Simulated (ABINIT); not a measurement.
## GdAg: phonon calculation (part 1 of 4)

- system: GdAg (Pm-3m, 2 atoms in the cell)
- method: Kohn-Sham DFT of a periodic cell, LDA, JTH PAW LDA v2.0, spin-polarised (ABINIT 10.8.3)

The structure derives from an entry of the Crystallography Open Database.

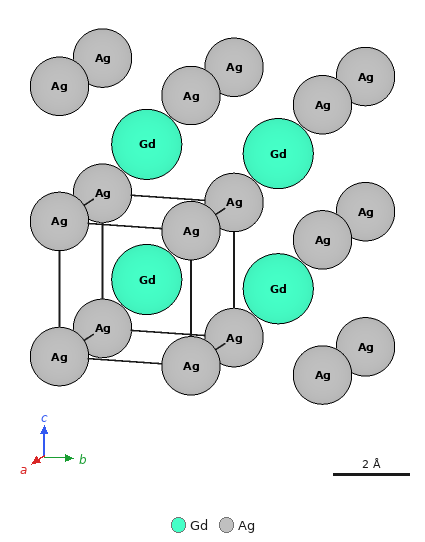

Figure 1. The input geometry (spheres-only view of the cell of the calculation, repeated 1 × 2 × 2, seen slightly off an axis). An atom can appear more than once, as a periodic image.

The input
```
# Datasets
ndtset 2

# Pseudopotentials
pp_dirpath "./"
pseudos "Gd.LDA_PW-JTH.xml, Ag.LDA_PW-JTH.xml"

# Structure
acell 6.9031695333 6.9031695333 6.9031695333
rprim
     1.0000000000     0.0000000000     0.0000000000
     0.0000000000     1.0000000000     0.0000000000
     0.0000000000     0.0000000000     1.0000000000
ntypat 2
znucl 64 47
natom 2
typat 1 2
xred
            1/2            1/2            1/2
            0.0            0.0            0.0

# Plane-wave basis
ecut 16.0
pawecutdg 32.0

# k points
ngkpt 8 8 8
nshiftk 1
shiftk 0.0 0.0 0.0

# Exchange and correlation
ixc 7

# Bands and occupations
nband 28
occopt 4
tsmear 0.00367493

# Spin
nsppol 2
spinat
     0.0000000000     0.0000000000     7.0000000000
     0.0000000000     0.0000000000     0.0000000000

# SCF cycle
nstep 80

# Output
prteig 0
prtebands 0
prtwf 0
prtden 0
prtpot 0

# Dataset 1: ground state
kptopt1 1
tolvrs1 1.0e-11
prtwf1 1
tolwfr1 1.0e-14
nbdbuf1 4
nline1 6

# Dataset 2: response at q = 0 to atomic displacements
rfphon2 1
rfatpol2 1 2
rfdir2 1 1 1
getwfk2 1
kptopt2 2
nqpt2 1
qpt2 0.0 0.0 0.0
tolvrs2 1.0e-8
```

File mrgddb.in
```
merged_DDB
GdAg
2
runo_DS1_DDB
runo_DS2_DDB
```

File anaddb.abi
```
ddb_filepath "merged_DDB"
output_file "anaddb.abo"
outdata_prefix "ana"
asr 1
chneut 0
dipdip 0
dieflag 0
enunit 0
eivec 1
nph1l 1
qph1l 0.0 0.0 0.0 1.0
```

Launched with:
```bash
abinit run.abi > log 2>&1
mrgddb < mrgddb.in > mrgddb.log 2>&1
anaddb anaddb.abi > anaddb.log 2>&1
```

What the program printed
```
.Version 10.8.3 of ABINIT
 DATASET    1 : space group Pm -3 m (#221); Bravais cP (primitive cubic)
================================================================================
 Values of the parameters that define the memory need for DATASET  1.
     intxc =       0    ionmov =       0      iscf =      17    lmnmax =      32
     lnmax =       8     mgfft =      27  mpssoang =       4    mqgrid =    3001
     natom =       2  nloc_mem =       2    nspden =       2   nspinor =       1
    nsppol =       2      nsym =      48    n1xccc =       1    ntypat =       2
    occopt =       4   xclevel =       1
       mpw =        1019          nfft =       19683          nkpt =          35
 PAW method is used; the additional fine FFT grid is defined by:
   mgfftf=        36    nfftf =     46656
================================================================================
================================================================================

 DATASET    2 : space group Pm -3 m (#221); Bravais cP (primitive cubic)
================================================================================
 Values of the parameters that define the memory need for DATASET  2 (RF).
     intxc =       0      iscf =       7    lmnmax =      32     lnmax =       8
     mgfft =      27  mpssoang =       4    mqgrid =    3001     natom =       2
  nloc_mem =       2    nspden =       2   nspinor =       1    nsppol =       2
      nsym =      48    n1xccc =       1    ntypat =       2    occopt =       4
   xclevel =       1
      nfft =       19683          nkpt =         260
================================================================================
================================================================================

--------------------------------------------------------------------------------
------------- Echo of variables that govern the present computation ------------
--------------------------------------------------------------------------------
 -outvars: echo values of preprocessed input variables --------
            acell      6.9031695333E+00  6.9031695333E+00  6.9031695333E+00 Bohr
              amu      1.57250000E+02  1.07868200E+02
             ecut      1.60000000E+01 Hartree
           getwfk1          0
           getwfk2          1
             iscf1         17
             iscf2          7
                       outvar_i_n : Printing only first  50 k-points.
              ixc           7
           jdtset        1    2
                       outvar_i_n : Printing only first  50 k-points.
           kptopt1          1
           kptopt2          2
         kptrlatt        8    0    0      0    8    0      0    0    8
          kptrlen      5.52253563E+01
            natom           2
            nband1         28
            nband2         28
           nbdbuf1          4
           nbdbuf2          2
           ndtset           2
            ngfft          27      27      27
          ngfftdg          36      36      36
             nkpt1         35
             nkpt2        260
            nline1          6
            nline2          4
             nqpt1          0
             nqpt2          1
           nspden           2
           nsppol           2
            nstep          80
             nsym          48
           ntypat           2
                       prtocc : prtvol=0, do not print more k-points.
                       1.000000  1.000000  1.000000  1.000000  1.000000  1.000000
                       1.000000  1.000000  1.000000  1.000000  1.000000  1.000000
                       1.000000  1.000000  1.000000  0.000000  0.000000  0.000000
                       0.000000  0.000000  0.000000  0.000000  0.000000  0.000000
                       0.000000  0.000000  0.000000  0.000000
                       1.000000  1.000000  1.000000  1.000000  1.000000  1.000000
                       1.000000  1.000000  1.000000  1.000000  1.000000  1.000000
                       1.000000  1.000000  1.000000  0.000000  0.000000  0.000000
                       0.000000  0.000000  0.000000  0.000000  0.000000  0.000000
                       0.000000  0.000000  0.000000  0.000000
                       1.000000  1.000000  1.000000  1.000000  1.000000  1.000000
                       1.000000  1.000000  1.000000  1.000000  1.000000  1.000000
                       1.000000  1.000000  1.000000  0.000000  0.000000  0.000000
                       0.000000  0.000000  0.000000  0.000000  0.000000  0.000000
                       0.000000  0.000000  0.000000  0.000000
                       1.000000  1.000000  1.000000  1.000000  1.000000  1.000000
                       1.000000  1.000000  1.000000  1.000000  1.000000  1.000000
                       1.000000  1.000000  1.000000  0.000000  0.000000  0.000000
                       0.000000  0.000000  0.000000  0.000000  0.000000  0.000000
                       0.000000  0.000000  0.000000  0.000000
                       1.000000  1.000000  1.000000  1.000000  1.000000  1.000000
                       1.000000  1.000000  1.000000  1.000000  1.000000  1.000000
                       1.000000  1.000000  1.000000  0.000000  0.000000  0.000000
                       0.000000  0.000000  0.000000  0.000000  0.000000  0.000000
                       0.000000  0.000000  0.000000  0.000000
                       1.000000  1.000000  1.000000  1.000000  1.000000  1.000000
                       1.000000  1.000000  1.000000  1.000000  1.000000  1.000000
                       1.000000  1.000000  1.000000  0.000000  0.000000  0.000000
                       0.000000  0.000000  0.000000  0.000000  0.000000  0.000000
                       0.000000  0.000000  0.000000  0.000000
                       1.000000  1.000000  1.000000  1.000000  1.000000  1.000000
                       1.000000  1.000000  1.000000  1.000000  1.000000  1.000000
                       1.000000  1.000000  1.000000  0.000000  0.000000  0.000000
                       0.000000  0.000000  0.000000  0.000000  0.000000  0.000000
                       0.000000  0.000000  0.000000  0.000000
                       1.000000  1.000000  1.000000  1.000000  1.000000  1.000000
                       1.000000  1.000000  1.000000  1.000000  1.000000  1.000000
                       1.000000  1.000000  1.000000  0.000000  0.000000  0.000000
                       0.000000  0.000000  0.000000  0.000000  0.000000  0.000000
                       0.000000  0.000000  0.000000  0.000000
                       1.000000  1.000000  1.000000  1.000000  1.000000  1.000000
                       1.000000  1.000000  1.000000  1.000000  1.000000  1.000000
                       1.000000  1.000000  1.000000  0.000000  0.000000  0.000000
                       0.000000  0.000000  0.000000  0.000000  0.000000  0.000000
                       0.000000  0.000000  0.000000  0.000000
                       1.000000  1.000000  1.000000  1.000000  1.000000  1.000000
                       1.000000  1.000000  1.000000  1.000000  1.000000  1.000000
                       1.000000  1.000000  1.000000  0.000000  0.000000  0.000000
                       0.000000  0.000000  0.000000  0.000000  0.000000  0.000000
                       0.000000  0.000000  0.000000  0.000000
                       1.000000  1.000000  1.000000  1.000000  1.000000  1.000000
                       1.000000  1.000000  1.000000  1.000000  1.000000  1.000000
                       1.000000  1.000000  1.000000  0.000000  0.000000  0.000000
                       0.000000  0.000000  0.000000  0.000000  0.000000  0.000000
                       0.000000  0.000000  0.000000  0.000000
                       1.000000  1.000000  1.000000  1.000000  1.000000  1.000000
                       1.000000  1.000000  1.000000  1.000000  1.000000  1.000000
                       1.000000  1.000000  1.000000  0.000000  0.000000  0.000000
                       0.000000  0.000000  0.000000  0.000000  0.000000  0.000000
                       0.000000  0.000000  0.000000  0.000000
                       1.000000  1.000000  1.000000  1.000000  1.000000  1.000000
                       1.000000  1.000000  1.000000  1.000000  1.000000  1.000000
                       1.000000  1.000000  1.000000  0.000000  0.000000  0.000000
                       0.000000  0.000000  0.000000  0.000000  0.000000  0.000000
                       0.000000  0.000000  0.000000  0.000000
                       1.000000  1.000000  1.000000  1.000000  1.000000  1.000000
                       1.000000  1.000000  1.000000  1.000000  1.000000  1.000000
                       1.000000  1.000000  1.000000  0.000000  0.000000  0.000000
                       0.000000  0.000000  0.000000  0.000000  0.000000  0.000000
                       0.000000  0.000000  0.000000  0.000000
                       1.000000  1.000000  1.000000  1.000000  1.000000  1.000000
                       1.000000  1.000000  1.000000  1.000000  1.000000  1.000000
                       1.000000  1.000000  1.000000  0.000000  0.000000  0.000000
                       0.000000  0.000000  0.000000  0.000000  0.000000  0.000000
                       0.000000  0.000000  0.000000  0.000000
                       1.000000  1.000000  1.000000  1.000000  1.000000  1.000000
                       1.000000  1.000000  1.000000  1.000000  1.000000  1.000000
                       1.000000  1.000000  1.000000  0.000000  0.000000  0.000000
                       0.000000  0.000000  0.000000  0.000000  0.000000  0.000000
                       0.000000  0.000000  0.000000  0.000000
                       1.000000  1.000000  1.000000  1.000000  1.000000  1.000000
                       1.000000  1.000000  1.000000  1.000000  1.000000  1.000000
                       1.000000  1.000000  1.000000  0.000000  0.000000  0.000000
                       0.000000  0.000000  0.000000  0.000000  0.000000  0.000000
                       0.000000  0.000000  0.000000  0.000000
                       1.000000  1.000000  1.000000  1.000000  1.000000  1.000000
                       1.000000  1.000000  1.000000  1.000000  1.000000  1.000000
                       1.000000  1.000000  1.000000  0.000000  0.000000  0.000000
                       0.000000  0.000000  0.000000  0.000000  0.000000  0.000000
                       0.000000  0.000000  0.000000  0.000000
                       1.000000  1.000000  1.000000  1.000000  1.000000  1.000000
                       1.000000  1.000000  1.000000  1.000000  1.000000  1.000000
                       1.000000  1.000000  1.000000  0.000000  0.000000  0.000000
                       0.000000  0.000000  0.000000  0.000000  0.000000  0.000000
                       0.000000  0.000000  0.000000  0.000000
                       1.000000  1.000000  1.000000  1.000000  1.000000  1.000000
                       1.000000  1.000000  1.000000  1.000000  1.000000  1.000000
                       1.000000  1.000000  1.000000  0.000000  0.000000  0.000000
                       0.000000  0.000000  0.000000  0.000000  0.000000  0.000000
                       0.000000  0.000000  0.000000  0.000000
                       1.000000  1.000000  1.000000  1.000000  1.000000  1.000000
                       1.000000  1.000000  1.000000  1.000000  1.000000  1.000000
                       1.000000  1.000000  1.000000  0.000000  0.000000  0.000000
                       0.000000  0.000000  0.000000  0.000000  0.000000  0.000000
                       0.000000  0.000000  0.000000  0.000000
                       1.000000  1.000000  1.000000  1.000000  1.000000  1.000000
                       1.000000  1.000000  1.000000  1.000000  1.000000  1.000000
                       1.000000  1.000000  1.000000  0.000000  0.000000  0.000000
                       0.000000  0.000000  0.000000  0.000000  0.000000  0.000000
                       0.000000  0.000000  0.000000  0.000000
                       1.000000  1.000000  1.000000  1.000000  1.000000  1.000000
                       1.000000  1.000000  1.000000  1.000000  1.000000  1.000000
                       1.000000  1.000000  1.000000  0.000000  0.000000  0.000000
                       0.000000  0.000000  0.000000  0.000000  0.000000  0.000000
                       0.000000  0.000000  0.000000  0.000000
                       1.000000  1.000000  1.000000  1.000000  1.000000  1.000000
                       1.000000  1.000000  1.000000  1.000000  1.000000  1.000000
                       1.000000  1.000000  1.000000  0.000000  0.000000  0.000000
                       0.000000  0.000000  0.000000  0.000000  0.000000  0.000000
                       0.000000  0.000000  0.000000  0.000000
                       1.000000  1.000000  1.000000  1.000000  1.000000  1.000000
                       1.000000  1.000000  1.000000  1.000000  1.000000  1.000000
                       1.000000  1.000000  1.000000  0.000000  0.000000  0.000000
                       0.000000  0.000000  0.000000  0.000000  0.000000  0.000000
                       0.000000  0.000000  0.000000  0.000000
                       1.000000  1.000000  1.000000  1.000000  1.000000  1.000000
                       1.000000  1.000000  1.000000  1.000000  1.000000  1.000000
                       1.000000  1.000000  1.000000  0.000000  0.000000  0.000000
                       0.000000  0.000000  0.000000  0.000000  0.000000  0.000000
                       0.000000  0.000000  0.000000  0.000000
                       1.000000  1.000000  1.000000  1.000000  1.000000  1.000000
                       1.000000  1.000000  1.000000  1.000000  1.000000  1.000000
                       1.000000  1.000000  1.000000  0.000000  0.000000  0.000000
                       0.000000  0.000000  0.000000  0.000000  0.000000  0.000000
                       0.000000  0.000000  0.000000  0.000000
                       1.000000  1.000000  1.000000  1.000000  1.000000  1.000000
                       1.000000  1.000000  1.000000  1.000000  1.000000  1.000000
                       1.000000  1.000000  1.000000  0.000000  0.000000  0.000000
                       0.000000  0.000000  0.000000  0.000000  0.000000  0.000000
                       0.000000  0.000000  0.000000  0.000000
                       1.000000  1.000000  1.000000  1.000000  1.000000  1.000000
                       1.000000  1.000000  1.000000  1.000000  1.000000  1.000000
                       1.000000  1.000000  1.000000  0.000000  0.000000  0.000000
                       0.000000  0.000000  0.000000  0.000000  0.000000  0.000000
                       0.000000  0.000000  0.000000  0.000000
                       1.000000  1.000000  1.000000  1.000000  1.000000  1.000000
                       1.000000  1.000000  1.000000  1.000000  1.000000  1.000000
                       1.000000  1.000000  1.000000  0.000000  0.000000  0.000000
                       0.000000  0.000000  0.000000  0.000000  0.000000  0.000000
                       0.000000  0.000000  0.000000  0.000000
                       1.000000  1.000000  1.000000  1.000000  1.000000  1.000000
                       1.000000  1.000000  1.000000  1.000000  1.000000  1.000000
                       1.000000  1.000000  1.000000  0.000000  0.000000  0.000000
                       0.000000  0.000000  0.000000  0.000000  0.000000  0.000000
                       0.000000  0.000000  0.000000  0.000000
                       1.000000  1.000000  1.000000  1.000000  1.000000  1.000000
                       1.000000  1.000000  1.000000  1.000000  1.000000  1.000000
                       1.000000  1.000000  1.000000  0.000000  0.000000  0.000000
                       0.000000  0.000000  0.000000  0.000000  0.000000  0.000000
                       0.000000  0.000000  0.000000  0.000000
                       1.000000  1.000000  1.000000  1.000000  1.000000  1.000000
                       1.000000  1.000000  1.000000  1.000000  1.000000  1.000000
                       1.000000  1.000000  1.000000  0.000000  0.000000  0.000000
                       0.000000  0.000000  0.000000  0.000000  0.000000  0.000000
                       0.000000  0.000000  0.000000  0.000000
                       1.000000  1.000000  1.000000  1.000000  1.000000  1.000000
                       1.000000  1.000000  1.000000  1.000000  1.000000  1.000000
                       1.000000  1.000000  1.000000  0.000000  0.000000  0.000000
                       0.000000  0.000000  0.000000  0.000000  0.000000  0.000000
                       0.000000  0.000000  0.000000  0.000000
                       1.000000  1.000000  1.000000  1.000000  1.000000  1.000000
                       1.000000  1.000000  1.000000  1.000000  1.000000  1.000000
                       1.000000  1.000000  1.000000  0.000000  0.000000  0.000000
                       0.000000  0.000000  0.000000  0.000000  0.000000  0.000000
                       0.000000  0.000000  0.000000  0.000000
                       1.000000  1.000000  1.000000  1.000000  1.000000  1.000000
                       1.000000  1.000000  1.000000  1.000000  1.000000  1.000000
                       1.000000  1.000000  1.000000  0.000000  0.000000  0.000000
                       0.000000  0.000000  0.000000  0.000000  0.000000  0.000000
                       0.000000  0.000000  0.000000  0.000000
                       1.000000  1.000000  1.000000  1.000000  1.000000  1.000000
                       1.000000  1.000000  1.000000  1.000000  1.000000  1.000000
                       1.000000  1.000000  1.000000  0.000000  0.000000  0.000000
                       0.000000  0.000000  0.000000  0.000000  0.000000  0.000000
                       0.000000  0.000000  0.000000  0.000000
                       1.000000  1.000000  1.000000  1.000000  1.000000  1.000000
```

Time and hardware: the LDA phonon run behind this took 5.3 min (wall time) on one thread of AMD EPYC 9R45 (Zen 5). The host was shared with other jobs, which can slow a run.
